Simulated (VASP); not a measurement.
# Te2Au with and without spin-orbit coupling, part 3 of 4

What does spin-orbit coupling change in Te2Au, and what does it cost? All runs use PBEsol. Left out of this account: 1 further run (fields: a reference on another mesh). The start is a cell from a database of measured crystal structures.

VASP 6.6.1, plane waves and PAW; the level of theory is named at each step.

Still holding for the runs below: This run has no spin polarisation. Its electron count is odd, so without a moment it is a metal by construction. The k-mesh is coarse for a metal.

So far. Step 3 (Bands along the symmetry lines (PBEsol + SOC)): There is no gap at this level. Without the coupling there was no gap either. The run took 2.8 times the core time, with 34 spinor bands against 24. Step 4 (Total and projected DOS (PBEsol)): Of the states within 0.3 eV of the Fermi level, the largest shares in the PAW spheres are Te p 40 % and Au d 13 %. The rest lies in smaller channels or between the spheres.

**5. Density of states (PBEsol + SOC)**

This step: PBEsol, spin-orbit coupling; plane waves and PAW (Te, Au) (VASP 6.6.1).

Here the states are counted by energy and projected on the atoms.

Input file INCAR:

```
SYSTEM = Te2Au
PREC = Accurate
ENCUT = 400
EDIFF = 1E-06
NELM = 100
ISMEAR = -5
SIGMA = 0.05
LREAL = .FALSE.
ALGO = Normal
GGA = PS
LNONCOLLINEAR = .TRUE.
MAGMOM = 0 0 0 0 0 0 0 0 0
NBANDS = 34
GGA_COMPAT = .FALSE.
LASPH = .TRUE.
LSORBIT = .TRUE.
LMAXMIX = 4
LORBIT = 11
LWAVE = .FALSE.
LCHARG = .FALSE.
KPAR = 4
NEDOS = 2001
```

Input file POSCAR:

```
Te2Au
1.0
    3.5973500000     -2.2073000000      0.0000000000
    3.5973500000      2.2073000000      0.0000000000
   -0.0033627501      0.0000000000      5.0702988849
Te Au
2 1
Direct
    0.6893500000      0.6893500000      0.2883300000
    0.3106500000      0.3106500000      0.7116700000
    0.0000000000      0.0000000000      0.0000000000
```

Input file KPOINTS:

```
Automatic mesh
0
Gamma
7 7 5
0 0 0
```

PAW data sets: Te and Au (PBE family, release 64).

The run is started by

```
mpirun -np 4 vasp_ncl
```

The program printed:

```text
[... set-up lines as in an earlier step ...]
 entering main loop
       N       E                     dE             d eps       ncg     rms          rms(c)
DAV:   1     0.999629148790E+02    0.99963E+02   -0.81348E+03  4920   0.934E+02
DAV:   2    -0.673712820708E+01   -0.10670E+03   -0.10070E+03  5844   0.194E+02
DAV:   3    -0.122688470533E+02   -0.55317E+01   -0.54173E+01  5866   0.424E+01
DAV:   4    -0.123574655834E+02   -0.88619E-01   -0.88773E-01  5858   0.603E+00
DAV:   5    -0.123593324391E+02   -0.18669E-02   -0.18747E-02  5876   0.862E-01    0.140E+01
DAV:   6    -0.117749095736E+02    0.58442E+00   -0.34000E+00  5094   0.206E+01    0.109E+01
DAV:   7    -0.117161199842E+02    0.58790E-01   -0.36228E-01  5080   0.638E+00    0.500E+00
DAV:   8    -0.117093165112E+02    0.68035E-02   -0.55967E-02  5206   0.177E+00    0.210E+00
DAV:   9    -0.117052533793E+02    0.40631E-02   -0.11450E-02  5442   0.110E+00    0.730E-01
DAV:  10    -0.117047077365E+02    0.54564E-03   -0.20032E-03  5544   0.404E-01    0.283E-01
DAV:  11    -0.117046650634E+02    0.42673E-04   -0.34211E-04  5320   0.111E-01    0.642E-02
DAV:  12    -0.117046546643E+02    0.10399E-04   -0.51581E-05  5622   0.526E-02    0.432E-02
DAV:  13    -0.117046540047E+02    0.65961E-06   -0.33901E-05  5412   0.148E-02    0.428E-02
DAV:  14    -0.117046498331E+02    0.41716E-05   -0.73681E-06  5090   0.212E-02    0.358E-02
DAV:  15    -0.117046508596E+02   -0.10264E-05   -0.32649E-05  3044   0.823E-03    0.134E-02
DAV:  16    -0.117046519595E+02   -0.11000E-05   -0.29105E-07  2556   0.512E-03    0.124E-02
DAV:  17    -0.117046524896E+02   -0.53008E-06   -0.11433E-07  2522   0.247E-03
   1 F= -.11704652E+02 E0= -.11704652E+02  d E =0.000000E+00  mag=    -0.0000    -0.0000    -0.0000
 [... a notice as in an earlier step ...]
```

Run time: 2.2 min. Hardware: 4 MPI ranks of AMD EPYC 7R43, shared host; peak memory 1.6 GiB.

From OUTCAR (step 5):

```text
   NELECT =      23.0000    total number of electrons

 E-fermi :   7.2287

 k-point     1 :       0.0000    0.0000    0.0000
  band No.  band energies     occupation
    ...
     18       5.9495      1.00000
     19       6.1825      1.00000
     20       6.1825      1.00000
     21       7.2378      0.99971
     22       7.2378      0.99971
     23       7.2381      0.00000
     24       7.2381      0.00000
     25       8.1327      0.00000
     26       8.1327      0.00000
     27       9.8090      0.00000
    ...

  Total       -0.5265857     -2.2320519     -1.0654239      0.0000000      0.0000000     -0.5173714
  in kB      -10.4778456    -44.4127089    -21.1994897      0.0000000      0.0000000    -10.2945022
  external PRESSURE =     -25.3633481 kB  Pullay stress =       0.0000000 kB

 POSITION                                       TOTAL-FORCE (eV/Angst)
 -----------------------------------------------------------------------------------
      4.95870      0.00000      1.46192        -0.113429      0.000000      0.022060
      2.23264      0.00000      3.60838         0.113429      0.000000     -0.022060
      0.00000      0.00000      0.00000        -0.000000      0.000000      0.000000
 -----------------------------------------------------------------------------------
    total drift:                                0.000000      0.000000     -0.000000

  FREE ENERGIE OF THE ION-ELECTRON SYSTEM (eV)
  ---------------------------------------------------
  free  energy   TOTEN  =       -11.7046524896 eV

  energy  without entropy=      -11.7046524896  energy(sigma->0) =      -11.70465249

 Spin-Orbit-Coupling matrix elements
 Ion:    1  E_soc:     -0.2285135
 Ion:    2  E_soc:     -0.2285135
 Ion:    3  E_soc:     -0.5768647

 magnetization (y)
# of ion       s       p       d       tot
------------------------------------------
    1        0.000   0.000   0.000   0.000
    2        0.000   0.000   0.000   0.000
    3       -0.000   0.000  -0.000  -0.000
--------------------------------------------------
tot         -0.000   0.000  -0.000   0.000

[... 10 parts as in an earlier step ...]

[... 9 further parts left out ...]
```

Numbers from this step:

| Property | Result |
| --- | --- |
| SCF cycles | 17 |
| bands | 34 |
| free energy (TOTEN) | -11.70 eV |
| pressure | -2.536 GPa |
| DOS at the Fermi level | 1.590 states/eV/cell |

On-site spin-orbit energy by atom:

| atom | on-site spin-orbit energy (eV) |
| --- | --- |
| Te1 | -0.229 |
| Te2 | -0.229 |
| Au3 | -0.577 |

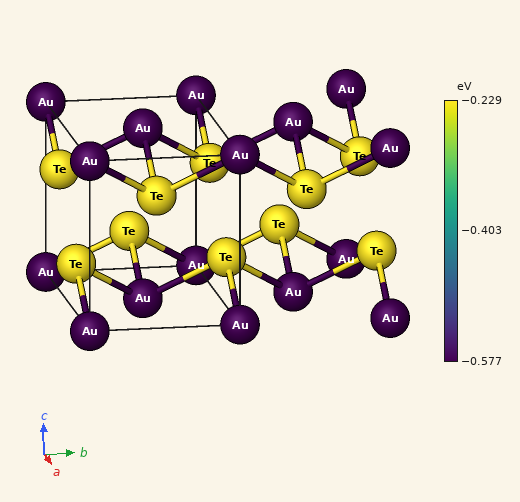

Atoms coloured by on-site spin-orbit energy. 1×2×1 conventional cells are drawn. Some periodic images of atoms are drawn too.

The density of states has structure finer than the step of the table below, so its rows give means over 1 eV, whole bins alone (the curve runs from -12.0 to 2.76 eV). Peaks (eV: height): total -6.2: 6.77, -5.9: 8.10, -4.9: 6.85, -3.8: 7.42; Au d -5.8: 4.45, -4.9: 3.82, -4.3: 3.76, -3.8: 4.93; Te p -6.2: 0.912, -5.9: 1.09, -2.3: 0.915, 1.0: 0.933; Au s -6.2: 0.283, -5.9: 0.262, -5.4: 0.226, -3.8: 0.310; Au p -4.9: 0.0718, -3.8: 0.0469, -2.7: 0.137, 0.1: 0.0563.

States under -12.0 eV and over 2.8 eV are left out. Table of density of states by energy, zero at the Fermi level; means over each step; values in states/eV/cell:

| energy (eV) | total | Au d | Te p | Au s | Au p | Te s | Te d |
| --- | --- | --- | --- | --- | --- | --- | --- |
| -11 | 1.87 | 0.0644 | 0.0184 | 0.0263 | 0.0207 | 1.22 | 0.00117 |
| -10 | 0.0680 | 0.00187 | 6.7e-4 | 5.1e-4 | 9.2e-4 | 0.0468 | 7.0e-7 |
| -9 | 0 | 0 | 0 | 0 | 0 | 0 | 0 |
| -8 | 0 | 0 | 0 | 0 | 0 | 0 | 0 |
| -7 | 0.136 | 0.0429 | 0.0252 | 0.0136 | 4.4e-4 | 0.00163 | 4.5e-4 |
| -6 | 4.41 | 2.40 | 0.583 | 0.157 | 0.0197 | 0.0443 | 0.0146 |
| -5 | 3.61 | 2.00 | 0.461 | 0.109 | 0.0253 | 0.0701 | 0.0145 |
| -4 | 4.04 | 2.56 | 0.369 | 0.140 | 0.0290 | 0.0540 | 0.0182 |
| -3 | 2.47 | 0.827 | 0.613 | 0.0475 | 0.0950 | 0.0384 | 0.0149 |
| -2 | 2.27 | 0.407 | 0.769 | 0.0312 | 0.105 | 0.0517 | 0.0181 |
| -1 | 1.36 | 0.217 | 0.492 | 0.0310 | 0.0464 | 0.0418 | 0.0146 |
| 0 | 1.59 | 0.236 | 0.620 | 0.0233 | 0.0503 | 0.0410 | 0.0216 |
| 1 | 1.90 | 0.245 | 0.852 | 0.0267 | 0.0388 | 0.0348 | 0.0239 |
| 2 | 0.333 | 0.0319 | 0.137 | 0.0260 | 0.00514 | 0.00457 | 0.00874 |

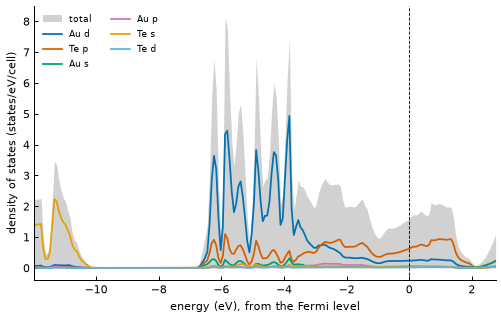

Density of states, plotted against energy.

Force by atom:

| atom | x (eV/Å) | y (eV/Å) | z (eV/Å) | size |
| --- | --- | --- | --- | --- |
| Te1 | -0.113 | 0.000 | 0.022 | 0.116 |
| Te2 | 0.113 | 0.000 | -0.022 | 0.116 |
| Au3 | 0.000 | 0.000 | 0.000 | 0.000 |

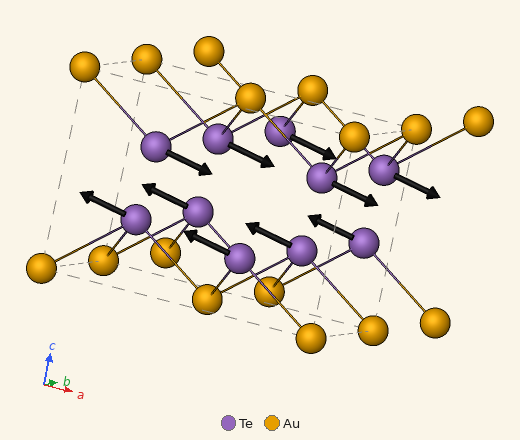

Force as arrows, the longest 0.116 eV/Å. 1×2×1 conventional cells are drawn. Some periodic images of atoms are drawn too.

The DOS at the Fermi level goes from 1.58 to 1.59 states/eV/cell, a number that is sensitive to the mesh. The run took 2.9 times the core time, with 34 spinor bands against 24. Of the states within 0.3 eV of the Fermi level, the largest shares in the PAW spheres are Te p 39 % and Au d 15 %. The rest lies in smaller channels or between the spheres.

**6. Full relaxation (PBEsol)**

This step: PBEsol; plane waves and PAW (Te, Au) (VASP 6.6.1).

Last, the cell itself: ISIF = 3 frees volume, shape and positions, first without the coupling.

Input file INCAR:

```
SYSTEM = Te2Au
PREC = Accurate
ENCUT = 400
EDIFF = 1E-06
NELM = 100
ISMEAR = -1
SIGMA = 0.05
LREAL = .FALSE.
ALGO = Normal
GGA = PS
NBANDS = 17
LASPH = .TRUE.
LORBIT = 11
LWAVE = .FALSE.
LCHARG = .FALSE.
KPAR = 4
IBRION = 2
NSW = 60
ISIF = 3
EDIFFG = -0.01
```

POSCAR is that of step 5.

KPOINTS is that of step 5.

The run is started by

```
mpirun -np 4 vasp_std
```

The program printed:

```text
[... set-up lines as in an earlier step ...]
 entering main loop
       N       E                     dE             d eps       ncg     rms          rms(c)
DAV:   1     0.925557133106E+02    0.92556E+02   -0.82134E+03  2504   0.902E+02
DAV:   2    -0.824679021840E+01   -0.10080E+03   -0.98435E+02  3099   0.185E+02
DAV:   3    -0.117710181617E+02   -0.35242E+01   -0.34872E+01  2843   0.356E+01
DAV:   4    -0.118199620624E+02   -0.48944E-01   -0.48920E-01  3402   0.449E+00
DAV:   5    -0.118206910700E+02   -0.72901E-03   -0.72898E-03  2992   0.432E-01    0.130E+01
DAV:   6    -0.112699305245E+02    0.55076E+00   -0.41049E+00  2526   0.194E+01    0.973E+00
DAV:   7    -0.112043964794E+02    0.65534E-01   -0.35743E-01  2518   0.615E+00    0.437E+00
DAV:   8    -0.111967101056E+02    0.76864E-02   -0.48667E-02  2611   0.133E+00    0.109E+00
DAV:   9    -0.111941586965E+02    0.25514E-02   -0.98475E-03  2628   0.995E-01    0.443E-01
DAV:  10    -0.111941051629E+02    0.53534E-04   -0.84828E-04  2864   0.184E-01    0.124E-01
DAV:  11    -0.111940625664E+02    0.42597E-04   -0.12304E-04  2924   0.100E-01    0.397E-02
DAV:  12    -0.111940599595E+02    0.26069E-05   -0.36695E-05  2809   0.490E-02    0.282E-02
DAV:  13    -0.111940598041E+02    0.15541E-06   -0.14171E-06  1717   0.881E-03
   1 F= -.11194060E+02 E0= -.11187881E+02  d E =-.111941E+02
 curvature:   0.00 expect dE= 0.000E+00 dE for cont linesearch  0.000E+00
 trial: gam= 0.00000 g(F)=  0.166E-02 g(S)=  0.111E+00 ort = 0.000E+00 (trialstep = 0.100E+01)
 search vector abs. value=  0.113E+00
 bond charge predicted
       N       E                     dE             d eps       ncg     rms          rms(c)
DAV:   1    -0.120505428452E+02   -0.85648E+00   -0.15874E+01  2509   0.328E+01    0.591E+00
DAV:   2    -0.113457483427E+02    0.70479E+00   -0.35932E+00  2554   0.187E+01    0.272E+00
DAV:   3    -0.112681215054E+02    0.77627E-01   -0.18739E-01  2627   0.413E+00    0.129E+00
DAV:   4    -0.112459447098E+02    0.22177E-01   -0.66357E-02  2690   0.140E+00    0.459E-01
DAV:   5    -0.112434106801E+02    0.25340E-02   -0.10511E-02  2941   0.718E-01    0.707E-01
DAV:   6    -0.112437655706E+02   -0.35489E-03   -0.12627E-03  2862   0.267E-01    0.420E-01
DAV:   7    -0.112435572366E+02    0.20833E-03   -0.44076E-04  2516   0.212E-01    0.150E-01
DAV:   8    -0.112435561816E+02    0.10551E-05   -0.11528E-04  2827   0.728E-02    0.292E-02
DAV:   9    -0.112435565831E+02   -0.40151E-06   -0.44090E-06  2807   0.147E-02
   2 F= -.11243557E+02 E0= -.11237287E+02  d E =-.494968E-01
[... from here on, the cycles between the ionic steps are left out ...]
   3 F= -.11245180E+02 E0= -.11238939E+02  d E =-.511201E-01
   4 F= -.11263640E+02 E0= -.11257824E+02  d E =-.184602E-01
   5 F= -.11264275E+02 E0= -.11258654E+02  d E =-.190950E-01
   6 F= -.11280054E+02 E0= -.11275423E+02  d E =-.157794E-01
   7 F= -.11288476E+02 E0= -.11284307E+02  d E =-.242007E-01
   8 F= -.11292220E+02 E0= -.11288842E+02  d E =-.374448E-02
   9 F= -.11292574E+02 E0= -.11289099E+02  d E =-.409826E-02
  10 F= -.11294101E+02 E0= -.11290511E+02  d E =-.152735E-02
  11 F= -.11294103E+02 E0= -.11290503E+02  d E =-.152869E-02
  12 F= -.11295494E+02 E0= -.11291672E+02  d E =-.139131E-02
  13 F= -.11295946E+02 E0= -.11291693E+02  d E =-.184342E-02
  14 F= -.11295992E+02 E0= -.11291857E+02  d E =-.188898E-02
  15 F= -.11296530E+02 E0= -.11292234E+02  d E =-.538473E-03
  16 F= -.11297095E+02 E0= -.11292300E+02  d E =-.110316E-02
  17 F= -.11297010E+02 E0= -.11292119E+02  d E =0.850419E-04
  18 F= -.11297150E+02 E0= -.11292320E+02  d E =-.553395E-04
 curvature:  -0.49 expect dE=-0.180E-04 dE for cont linesearch -0.367E-07
 trial: gam= 0.26554 g(F)=  0.175E-04 g(S)=  0.197E-04 ort =-0.449E-05 (trialstep = 0.141E+01)
 search vector abs. value=  0.536E-04
 bond charge predicted
       N       E                     dE             d eps       ncg     rms          rms(c)
DAV:   1    -0.112972350485E+02   -0.85678E-04   -0.36184E-03  2521   0.375E-01    0.393E-02
DAV:   2    -0.112971955903E+02    0.39458E-04   -0.12782E-04  2920   0.910E-02    0.175E-02
DAV:   3    -0.112971835001E+02    0.12090E-04   -0.18028E-05  2841   0.287E-02    0.788E-03
DAV:   4    -0.112971819953E+02    0.15048E-05   -0.53096E-06  2735   0.145E-02    0.552E-03
DAV:   5    -0.112971820305E+02   -0.35196E-07   -0.22273E-07  1295   0.303E-03
  19 F= -.11297182E+02 E0= -.11292337E+02  d E =-.319242E-04
 trial-energy change:   -0.000032  1 .order   -0.000033   -0.000051   -0.000016
 step:   2.0730(harm=  2.0730)  dis= 0.00180  next Energy=   -11.297187 (dE=-0.373E-04)
 reached required accuracy - stopping structural energy minimisation
```

The job ended after 4.8 min (4 MPI ranks; peak memory 0.8 GiB; 19 min of CPU time).

From OUTCAR (step 6):

```text
   k-points           NKPTS =     72   k-points in BZ     NKDIM =     72   number of bands    NBANDS=     17

   NELECT =      23.0000    total number of electrons

 E-fermi :   7.8950

 k-point     1 :       0.0000    0.0000    0.0000
  band No.  band energies     occupation
    ...
      8       4.1729      2.00000
      9       7.2580      1.99999
     10       7.4053      1.99989
     11       7.7310      1.92745
     12       7.7532      1.88925
     13       8.9661      0.00000
     14      10.8891      0.00000
     15      11.0752      0.00000
     16      13.5199      0.00000
     17      14.0110      0.00000

  Total        0.0026640     -0.0144141     -0.0058064      0.0000000      0.0000000     -0.0071048
  in kB        0.0560992     -0.3035378     -0.1222740      0.0000000      0.0000000     -0.1496156
  external PRESSURE =      -0.1232375 kB  Pullay stress =       0.0000000 kB

 POSITION                                       TOTAL-FORCE (eV/Angst)
 -----------------------------------------------------------------------------------
      4.85540      0.00000      1.49928        -0.006276      0.000000      0.004359
      2.35659      0.00000      3.63735         0.006276      0.000000     -0.004359
      0.00000      0.00000      0.00000        -0.000000      0.000000      0.000000
 -----------------------------------------------------------------------------------
    total drift:                                0.000000     -0.000000     -0.000000

  FREE ENERGIE OF THE ION-ELECTRON SYSTEM (eV)
  ---------------------------------------------------
  free  energy   TOTEN  =       -11.2971820305 eV

  energy  without entropy=      -11.2874928633  energy(sigma->0) =      -11.29233745

 reached required accuracy - stopping structural energy minimisation

[... 6 parts as in an earlier step ...]

[... 10 further parts left out ...]
```

The run keeps the 4 symmetry operations of its start, so it cannot find a distortion of lower symmetry.

The steps of the relaxation:

| step | energy less that of the first step (eV) | largest force (eV/Å) | pressure (GPa) | volume (Å³) |
| --- | --- | --- | --- | --- |
| 1 | 0.0000 | 0.1312 | -2.45 | 80.52 |
| 2 | -0.0495 | 0.3420 | 1.60 | 75.80 |
| 3 | -0.0511 | 0.3100 | 0.93 | 76.46 |
| 4 | -0.0696 | 0.2262 | 0.02 | 76.73 |
| 5 | -0.0702 | 0.2177 | -0.13 | 76.78 |
| 6 | -0.0860 | 0.1541 | -0.23 | 76.69 |
| 7 | -0.0944 | 0.0698 | -0.25 | 76.54 |
| 8 | -0.0982 | 0.1202 | 0.43 | 75.97 |
| 9 | -0.0985 | 0.1077 | 0.27 | 76.09 |
| 10 | -0.1000 | 0.0679 | -0.24 | 76.49 |
| 11 | -0.1000 | 0.0669 | -0.31 | 76.51 |
| 12 | -0.1014 | 0.0599 | -0.17 | 76.28 |
| 13 | -0.1019 | 0.0684 | 0.09 | 75.95 |
| 14 | -0.1019 | 0.0644 | 0.03 | 76.02 |
| 15 | -0.1025 | 0.0438 | 0.05 | 76.02 |
| 16 | -0.1030 | 0.0207 | 0.11 | 76.00 |
| 17 | -0.1029 | 0.0022 | -0.23 | 76.30 |
| 18 | -0.1031 | 0.0135 | -0.04 | 76.11 |
| 19 | -0.1031 | 0.0076 | -0.01 | 76.08 |

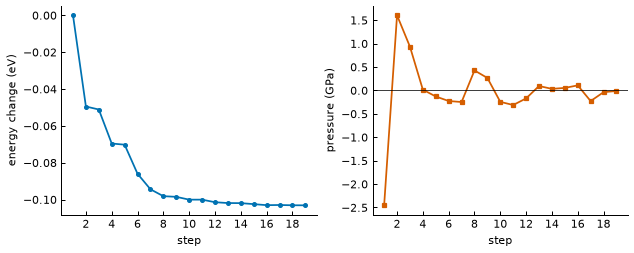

Energy and pressure along the relaxation.

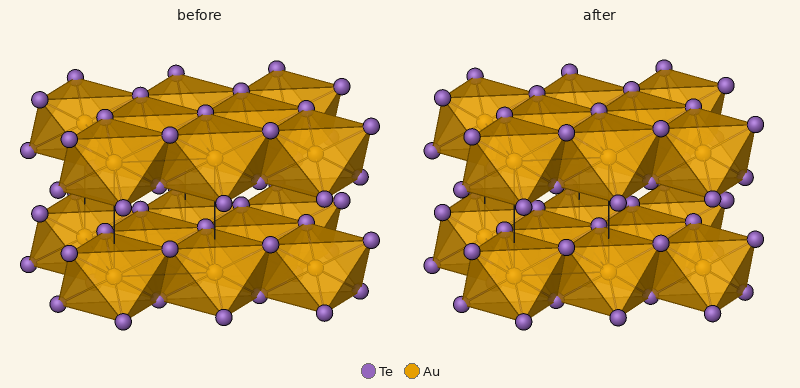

Before and after, at one scale.

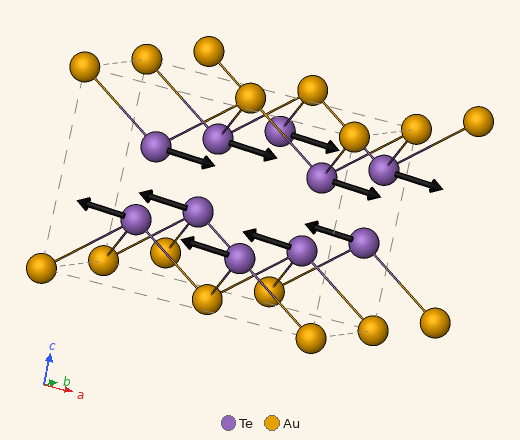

Displacements in the relaxation, exaggerated, measured against the changing cell; the longest in the cell stands for 0.11 Å. 1×2×1 conventional cells are drawn. Some periodic images of atoms are drawn too.

| cell as run | before | after | change |
| --- | --- | --- | --- |
| a (Å) | 4.221 | 4.151 | -1.7 % |
| b (Å) | 4.221 | 4.151 | -1.7 % |
| c (Å) | 5.070 | 5.106 | +0.7 % |
| α (°) | 90.03 | 89.61 | -0.5 % |
| β (°) | 90.03 | 89.61 | -0.5 % |
| γ (°) | 63.07 | 59.87 | -5.1 % |
| volume (Å³/atom) | 26.84 | 25.36 | -5.5 % |

The atoms that moved most (Å, as changes of fractional coordinates times the final cell):

| atom | dx | dy | dz | length |
| --- | --- | --- | --- | --- |
| Te1 | -0.109 | 0.000 | 0.006 | 0.109 |
| Te2 | 0.109 | 0.000 | -0.006 | 0.109 |

Final coordinates:

```xyz
3
Lattice="3.5967 -2.0713 0.0151 3.5967 2.0713 0.0151 0.0185 0.0000 5.1063" Properties=species:S:1:pos:R:3 pbc="T T T"
Te    4.8554    0.0000    1.4993
Te    2.3566    0.0000    3.6373
Au    0.0000    0.0000    0.0000
```

Numbers from this step:

* bands: 17
* free energy (TOTEN): -11.30 eV
* energy at zero smearing: -11.29 eV
* Fermi energy: 7.895 eV
* pressure: -0.01232 GPa
* SCF cycles over all ionic steps: 124

It ends with a largest force of 0.008 eV/Å and a pressure of -0.01 GPa.

(Continued in part 4 of 4.)

[Lines on the potential files, build, host, timing and source positions are cut from VASP's logs without a mark.]

[Logs are printed without paths, hosts, clocks, repeated set-up lines and the standing remarks that a program may print on its own settings, such as how far it seeks lower states.]

[Hosts, paths, dates, database ids (printed as entryN), source tags and the programs' standing remarks are cut or masked in the printed files.]

[A measured line is paired with the nearest computed mode of its activity, which favours agreement.]

[In band tables of VASP the shares of atoms and orbitals are scaled to a sum of 1 inside the atoms' spheres.]
